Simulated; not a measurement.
# Mn₃CGe: zone-centre modes as displacements

Mn₃CGe, cubic, space group Pm3̄m (No. 221). Drawn are three of the zone-centre modes. The arrows give direction and relative size of each atom's displacement. Modes computed with PBEsol by linear response (a plane-wave cutoff of 420 eV and 12 × 12 × 12 k-points), at the computed lattice constants.

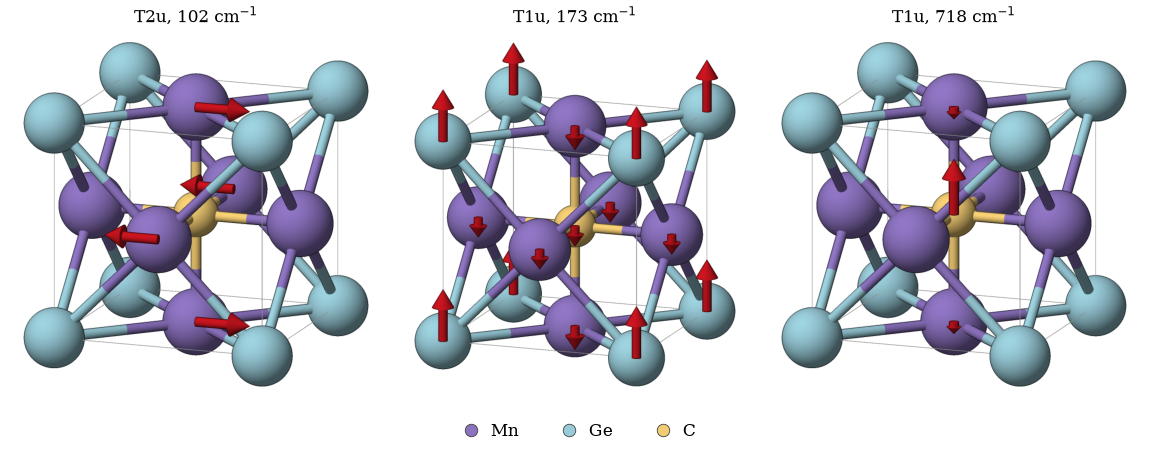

The T2u mode at 102 cm⁻¹ is threefold, so the motion can also point elsewhere; in it the Ge atom and the C atom stay at rest and the Mn atoms move. The T1u mode at 173 cm⁻¹ is threefold, so the motion can also point elsewhere; in it Ge has 71 % of the kinetic energy. The T1u mode at 718 cm⁻¹ is threefold, so the motion can also point elsewhere; in it only Mn and C atoms move.

Away from the zone centre this structure has imaginary frequencies with PBEsol, so it isn't stable at this level.

The structure is taken as given: this run doesn't tell whether it is the form that the compound takes at room conditions. The run is spin-polarised and ferromagnetic; other magnetic orders weren't compared here.

Run time: 3.3 min on 4 threads of Arm Neoverse V2, shared host (DFPT phonons, PBEsol, spin-polarised, Mn3GeC, 5 atoms, k-mesh 12×12×12, cutoff 420 eV).
